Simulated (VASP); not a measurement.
# Band-edge properties of C

Aim: the gap of C, the masses at its band edges and their response to strain. The start is a cell from a database of measured crystal structures.

Main program and level: VASP 6.6.1; PBE; plane waves and PAW (C), in the first sound run; inputs show where later runs differ.

## Step 1: The structure

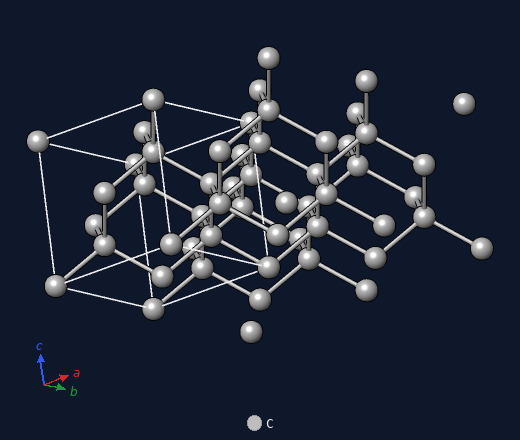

The starting structure, seen from a free direction (carbon light grey). 2×2×1 cells are drawn. This picture shows the conventional cell, with its axes. Bonds to atoms that aren't drawn are left out. Some periodic images of atoms are drawn too.

## Step 2: Relaxation of the atoms

The cell is kept as given; the atoms are relaxed first, so that no residual force shifts the band edges.

Contents of INCAR:

```
SYSTEM = C
PREC = Accurate
ENCUT = 520
EDIFF = 1E-06
NELM = 100
ISMEAR = 0
SIGMA = 0.02
LREAL = .FALSE.
ALGO = Normal
GGA = PE
NBANDS = 10
LORBIT = 11
LWAVE = .FALSE.
LCHARG = .FALSE.
KPAR = 4
IBRION = 2
NSW = 40
ISIF = 2
EDIFFG = -0.005
```

Contents of POSCAR:

```
C
1.0
    0.0000000000      1.7833700000      1.7833700000
    1.7833700000      0.0000000000      1.7833700000
    1.7833700000      1.7833700000      0.0000000000
C
2
Direct
    0.5000000000      0.5000000000      0.5000000000
    0.7500000000      0.7500000000      0.7500000000
```

Contents of KPOINTS:

```
Automatic mesh
0
Gamma
14 14 14
0 0 0
```

PAW data sets: C (PBE family, release 64).

Launch:

```
$ mpirun -np 4 vasp_std
```

What it wrote:

```text
[banner, memory and clock lines left out]
running    4 mpi-ranks, on    1 nodes
 distrk:  each k-point on    1 cores,    4 groups
 distr:  one band on    1 cores,    1 groups

 POSCAR found type information on POSCAR C
 POSCAR found :  1 types and       2 ions
 LDA part: xc-table for (Slater+PW92), standard interpolation
 POSCAR, INCAR and KPOINTS ok, starting setup
 FFT: planning ... GRIDC
 FFT: planning ... GRID_SOFT
 FFT: planning ... GRID
 WAVECAR not read
 entering main loop
       N       E                     dE             d eps       ncg     rms          rms(c)
DAV:   1    -0.515968519172E+00   -0.51597E+00   -0.48207E+03  2218   0.764E+02
DAV:   2    -0.184997264155E+02   -0.17984E+02   -0.17336E+02  2934   0.125E+02
DAV:   3    -0.188234494570E+02   -0.32372E+00   -0.32296E+00  2442   0.131E+01
DAV:   4    -0.188241138642E+02   -0.66441E-03   -0.66437E-03  2308   0.681E-01
DAV:   5    -0.188241146777E+02   -0.81341E-06   -0.81340E-06  2358   0.234E-02    0.556E+00
DAV:   6    -0.183447838764E+02    0.47933E+00   -0.26731E-01  2178   0.388E+00    0.332E+00
DAV:   7    -0.181834645327E+02    0.16132E+00   -0.32289E-01  2262   0.432E+00    0.760E-01
DAV:   8    -0.181852141487E+02   -0.17496E-02   -0.77948E-03  2164   0.710E-01    0.434E-02
DAV:   9    -0.181852491235E+02   -0.34975E-04   -0.65817E-05  2560   0.692E-02    0.239E-02
DAV:  10    -0.181852690391E+02   -0.19916E-04   -0.15682E-05  2172   0.381E-02    0.510E-03
DAV:  11    -0.181852690831E+02   -0.44075E-07   -0.19866E-07  1832   0.445E-03
   1 F= -.18185269E+02 E0= -.18185269E+02  d E =-.181853E+02
 curvature:   0.00 expect dE= 0.000E+00 dE for cont linesearch  0.000E+00
 trial: gam= 0.00000 g(F)=  0.905E-47 g(S)=  0.000E+00 ort = 0.000E+00 (trialstep = 0.100E+01)
 search vector abs. value=  0.100E-09
 reached required accuracy - stopping structural energy minimisation
```

Run time: 6.6 s. Hardware: 4 MPI ranks of AMD EPYC 7R43, shared host; peak memory 0.38 GiB; 23 s of CPU time.

The logs omit lines about the potential files and the build; timing stands in the text.

OUTCAR, selected parts (step 2):

```text
ion  position               nearest neighbor table
   1  0.500  0.500  0.500-   2 1.54   2 1.54   2 1.54   2 1.54
   2  0.750  0.750  0.750-   1 1.54   1 1.54   1 1.54   1 1.54

  LATTYP: Found a face centered cubic cell.
 ALAT       =     3.5667400000

 Subroutine GETGRP returns: Found 48 space group operations
 (whereof 24 operations were pure point group operations)

The static configuration has the point symmetry T_d .
 The point group associated with its full space group is O_h .

 Found    104 irreducible k-points:

   k-points           NKPTS =    104   k-points in BZ     NKDIM =    104   number of bands    NBANDS=     10

   dimension x,y,z NGX =    20 NGY =   20 NGZ =   20
   dimension x,y,z NGXF=    40 NGYF=   40 NGZF=   40

   ENCUT  =  520.0 eV  38.22 Ry    6.18 a.u.   4.69  4.69  4.69*2*pi/ulx,y,z

   NELECT =       8.0000    total number of electrons

 k-points in reciprocal lattice and weights: Automatic mesh
   0.00000000  0.00000000  0.00000000       0.000
   0.07142857  0.00000000  0.00000000       0.003
   0.14285714  0.00000000  0.00000000       0.003
   0.21428571  0.00000000  0.00000000       0.003
   0.28571429  0.00000000  0.00000000       0.003
   0.35714286  0.00000000  0.00000000       0.003
   0.42857143  0.00000000  0.00000000       0.003
   0.50000000  0.00000000  0.00000000       0.001
   0.07142857  0.07142857  0.00000000       0.002
[...]
-0.28571429  0.42857143  0.21428571       0.009
  -0.28571429  0.50000000  0.21428571       0.004

 average (electrostatic) potential at core
       1 -45.3821       2 -45.3821

 E-fermi :   9.8160

 k-point     1 :       0.0000    0.0000    0.0000
  band No.  band energies     occupation
      1     -11.7473      2.00000
      2       9.7301      2.00000
      3       9.7301      2.00000
      4       9.7301      2.00000
      5      15.3199      0.00000
      6      15.3199      0.00000
      7      15.3199      0.00000
      8      23.0620      0.00000
      9      29.0239      0.00000
    ...

 k-point     2 :       0.0714    0.0000    0.0000
  band No.  band energies     occupation
      1     -11.6059      2.00000
      2       8.7965      2.00000
      3       9.4870      2.00000
      4       9.4870      2.00000
      5      15.6381      0.00000
      6      15.6381      0.00000
      7      15.8765      0.00000
      8      23.1836      0.00000
      9      29.2642      0.00000
    ...

 k-point     3 :       0.1429    0.0000    0.0000
  band No.  band energies     occupation
      1     -11.1830      2.00000
      2       6.7529      2.00000
      3       8.9211      2.00000
      4       8.9211      2.00000
      5      16.3842      0.00000
      6      16.3842      0.00000
      7      16.8380      0.00000
      8      23.5390      0.00000
      9      29.8244      0.00000
    ...

  Total        0.1737694      0.1737694      0.1737694     -0.0000000      0.0000000      0.0000000
  in kB       24.5431017     24.5431017     24.5431017     -0.0000000      0.0000000      0.0000000
  external PRESSURE =      24.5431017 kB  Pullay stress =       0.0000000 kB

  energy-cutoff  :      520.00
  volume of cell :       11.34
      direct lattice vectors                 reciprocal lattice vectors
     0.000000000  1.783370000  1.783370000    -0.280368067  0.280368067  0.280368067
     1.783370000  0.000000000  1.783370000     0.280368067 -0.280368067  0.280368067
     1.783370000  1.783370000  0.000000000     0.280368067  0.280368067 -0.280368067

 POSITION                                       TOTAL-FORCE (eV/Angst)
 -----------------------------------------------------------------------------------
      1.78337      1.78337      1.78337        -0.000000     -0.000000     -0.000000
      2.67505      2.67505      2.67505         0.000000      0.000000      0.000000
 -----------------------------------------------------------------------------------
    total drift:                                0.000000     -0.000000      0.000000

  FREE ENERGIE OF THE ION-ELECTRON SYSTEM (eV)
  ---------------------------------------------------
  free  energy   TOTEN  =       -18.1852690831 eV

  energy  without entropy=      -18.1852690831  energy(sigma->0) =      -18.18526908

 reached required accuracy - stopping structural energy minimisation

 total charge
# of ion       s       p       d       tot
------------------------------------------
    1        0.829   1.748   0.000   2.577
    2        0.829   1.748   0.000   2.577
--------------------------------------------------
tot          1.659   3.496   0.000   5.154

[... 3 further parts left out ...]
```

The gap is read on the k-mesh alone, so it is an upper bound where the band edges lie off the mesh. The run keeps the 48 symmetry operations of its start, so it cannot find a distortion of lower symmetry.

The forces vanish from the start, and no atom moves.

This step gave:

- SCF cycles: 11
- electrons: 8
- bands: 10
- irreducible k-points: 104
- symmetry operations: 48
- free energy (TOTEN): -18.19 eV
- Fermi energy: 9.816 eV
- pressure: 2.454 GPa
- metallic: no
- valence top at k: 0, 0, 0
- conduction bottom at k: 0.3571, 0.3571, 0
- least direct gap at k: 0, 0, 0
- gap on the k-mesh: 4.129 eV
- least direct gap on the k-mesh: 5.590 eV

## Step 3: Bands on a dense mesh

A dense even mesh and a path are solved together, since either alone can miss a band edge.

INCAR, as its differences from that of step 2:

```diff
@@ -10,3 +10,3 @@
 GGA = PE
-NBANDS = 10
+NBANDS = 16
 LORBIT = 11
@@ -15,5 +15,2 @@
 KPAR = 4
-IBRION = 2
-NSW = 40
 ISIF = 2
-EDIFFG = -0.005
```

POSCAR is that of step 2.

Contents of KPOINTS:

```
Automatic mesh
0
Gamma
18 18 18
0 0 0
```

Contents of KPOINTS_OPT:

```
Line mode
24
Line-mode
Reciprocal
  0.00000000   0.00000000   0.00000000 GAMMA
  0.50000000   0.00000000   0.50000000 X

  0.50000000   0.00000000   0.50000000 X
  0.50000000   0.25000000   0.75000000 W

  0.50000000   0.25000000   0.75000000 W
  0.37500000   0.37500000   0.75000000 K

  0.37500000   0.37500000   0.75000000 K
  0.00000000   0.00000000   0.00000000 GAMMA

  0.00000000   0.00000000   0.00000000 GAMMA
  0.50000000   0.50000000   0.50000000 L

  0.50000000   0.50000000   0.50000000 L
  0.62500000   0.25000000   0.62500000 U

  0.62500000   0.25000000   0.62500000 U
  0.50000000   0.25000000   0.75000000 W

  0.50000000   0.25000000   0.75000000 W
  0.50000000   0.50000000   0.50000000 L

  0.50000000   0.50000000   0.50000000 L
  0.37500000   0.37500000   0.75000000 K

  0.62500000   0.25000000   0.62500000 U
  0.50000000   0.00000000   0.50000000 X
```

Launch:

```
$ mpirun -np 4 vasp_std
```

What it wrote:

```text
[... set-up lines as in an earlier step ...]
 entering main loop
       N       E                     dE             d eps       ncg     rms          rms(c)
DAV:   1     0.447986838499E+01    0.44799E+01   -0.43482E+03  6440   0.478E+02
DAV:   2    -0.184974572129E+02   -0.22977E+02   -0.22233E+02  8328   0.114E+02
DAV:   3    -0.188238620129E+02   -0.32640E+00   -0.32626E+00  7064   0.103E+01
DAV:   4    -0.188241053187E+02   -0.24331E-03   -0.24330E-03  8336   0.353E-01
DAV:   5    -0.188241055239E+02   -0.20524E-06   -0.20525E-06  7152   0.867E-03    0.556E+00
DAV:   6    -0.183445304335E+02    0.47958E+00   -0.16982E-01  7024   0.242E+00    0.332E+00
DAV:   7    -0.181833103853E+02    0.16122E+00   -0.22338E-01  7408   0.278E+00    0.780E-01
DAV:   8    -0.181852162003E+02   -0.19058E-02   -0.90300E-03  6984   0.544E-01    0.671E-02
DAV:   9    -0.181852311442E+02   -0.14944E-04   -0.31202E-05  8320   0.342E-02    0.238E-02
DAV:  10    -0.181852565650E+02   -0.25421E-04   -0.16939E-05  7232   0.260E-02    0.405E-03
DAV:  11    -0.181852564160E+02    0.14897E-06   -0.12747E-07  6048   0.242E-03
   1 F= -.18185256E+02 E0= -.18185256E+02  d E =-.131417-104
 Start KPOINTS_OPT (optional k-point list driver)
k-point batch [1-195\240]
       N       E                     dE             ncg
DAV:   1     0.563872963434E+04   -0.66311E+05     6448
DAV:   2     0.129898944351E+04   -0.43397E+04     8216
DAV:   3     0.124018577894E+04   -0.58804E+02     7368
DAV:   4     0.124014772922E+04   -0.38050E-01     8360
DAV:   5     0.124014770122E+04   -0.27994E-04     7408
DAV:   6     0.124014770120E+04   -0.25695E-07     6672
k-point batch [196-240\240]
       N       E                     dE             ncg
DAV:   1     0.568395877005E+05   -0.18859E+05     1480
DAV:   2     0.557719596832E+05   -0.10676E+04     1928
DAV:   3     0.557582888193E+05   -0.13671E+02     1768
DAV:   4     0.557582805847E+05   -0.82347E-02     1880
DAV:   5     0.557582805790E+05   -0.56591E-05     1840
DAV:   6     0.557582805790E+05   -0.57044E-08     1512
```

Elapsed: 27 s, on 4 MPI ranks; peak memory 0.52 GiB; 1.7 min of CPU time.

OUTCAR, selected parts (step 3):

```text
 Found    195 irreducible k-points:

   k-points           NKPTS =    195   k-points in BZ     NKDIM =    195   number of bands    NBANDS=     16

   NELECT =       8.0000    total number of electrons

 E-fermi :  10.0330

 k-point     1 :       0.0000    0.0000    0.0000
  band No.  band energies     occupation
      1     -11.7473      2.00000
      2       9.7300      2.00000
      3       9.7300      2.00000
      4       9.7300      2.00000
      5      15.3199      0.00000
      6      15.3199      0.00000
      7      15.3199      0.00000
      8      23.0620      0.00000
      9      29.0239      0.00000
    ...

 k-point     2 :       0.0556    0.0000    0.0000
  band No.  band energies     occupation
      1     -11.6617      2.00000
      2       9.1401      2.00000
      3       9.5786      2.00000
      4       9.5786      2.00000
      5      15.5176      0.00000
      6      15.5176      0.00000
      7      15.6810      0.00000
      8      23.1356      0.00000
      9      29.1726      0.00000
    ...

  Total        0.1742856      0.1742856      0.1742856     -0.0000000      0.0000000      0.0000000
  in kB       24.6160107     24.6160107     24.6160107     -0.0000000      0.0000000      0.0000000
  external PRESSURE =      24.6160107 kB  Pullay stress =       0.0000000 kB

 POSITION                                       TOTAL-FORCE (eV/Angst)
 -----------------------------------------------------------------------------------
      1.78337      1.78337      1.78337         0.000000      0.000000      0.000000
      2.67505      2.67505      2.67505        -0.000000     -0.000000     -0.000000
 -----------------------------------------------------------------------------------
    total drift:                                0.000000     -0.000000      0.000000

  FREE ENERGIE OF THE ION-ELECTRON SYSTEM (eV)
  ---------------------------------------------------
  free  energy   TOTEN  =       -18.1852564160 eV

  energy  without entropy=      -18.1852564160  energy(sigma->0) =      -18.18525642

[... 8 parts as in an earlier step ...]

[... 6 further parts left out ...]
```

This step gave:

```
bands                             : 16
irreducible k-points              : 195
Fermi energy                      : 10.03 eV
pressure                          : 2.462 GPa
least gap on mesh and path        : 4.130 eV
least direct gap on mesh and path : 5.590 eV
conduction bottom at k            : 0.3696, 0, 0.3696
```

Electronic bands along the path, in eV, zero at the valence-band top; v1 is the highest filled band, c1 the lowest empty one:

| point | v3 | v2 | v1 | c1 | c2 | c3 |
| --- | --- | --- | --- | --- | --- | --- |
| Γ | 0.00 | 0.00 | 0.00 | 5.59 | 5.59 | 5.59 |
| X | -12.76 | -6.30 | -6.30 | 4.76 | 4.76 | 16.81 |
| W | -11.97 | -8.32 | -8.32 | 10.62 | 10.62 | 12.32 |
| K | -11.73 | -9.32 | -5.36 | 5.68 | 10.75 | 14.37 |
| Γ | 0.00 | 0.00 | 0.00 | 5.59 | 5.59 | 5.59 |
| L | -13.37 | -2.80 | -2.80 | 8.46 | 8.46 | 8.85 |
| U | -11.73 | -9.32 | -5.36 | 5.68 | 10.75 | 14.37 |
| W | -11.97 | -8.32 | -8.32 | 10.62 | 10.62 | 12.32 |
| L | -13.37 | -2.80 | -2.80 | 8.46 | 8.46 | 8.85 |
| K | -11.73 | -9.32 | -5.36 | 5.68 | 10.75 | 14.37 |
| jump to U | -11.73 | -9.32 | -5.36 | 5.68 | 10.75 | 14.37 |
| X | -12.76 | -6.30 | -6.30 | 4.76 | 4.76 | 16.81 |

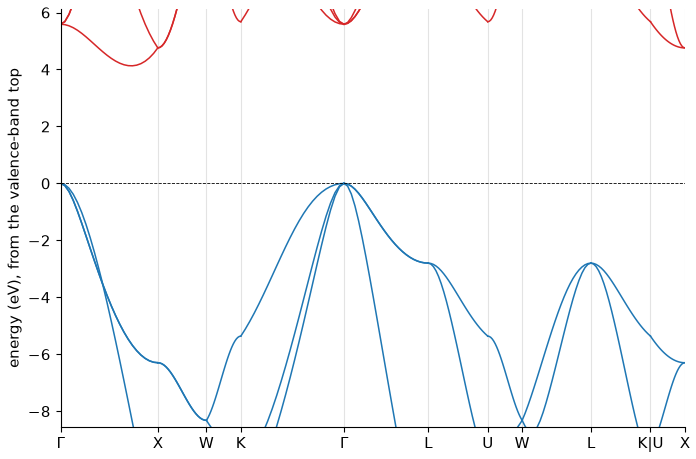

Electronic bands along the path; lines of filled and empty bands in two colours.

At this level the gap is 4.13 eV. At 2.5 GPa the cell is away from the equilibrium volume of this level: left free, it would expand.

(Continued in part 2 of 5.)

[Lines on the potential files, build, host, timing and source positions are cut from VASP's logs without a mark.]

[Logs are printed without paths, hosts, clocks, repeated set-up lines and the standing remarks that a program may print on its own settings, such as how far it seeks lower states.]

[Hosts, paths, dates, database ids (printed as entryN), source tags and the programs' standing remarks are cut or masked in the printed files.]

[In band tables of VASP the shares of atoms and orbitals are scaled to a sum of 1 inside the atoms' spheres.]
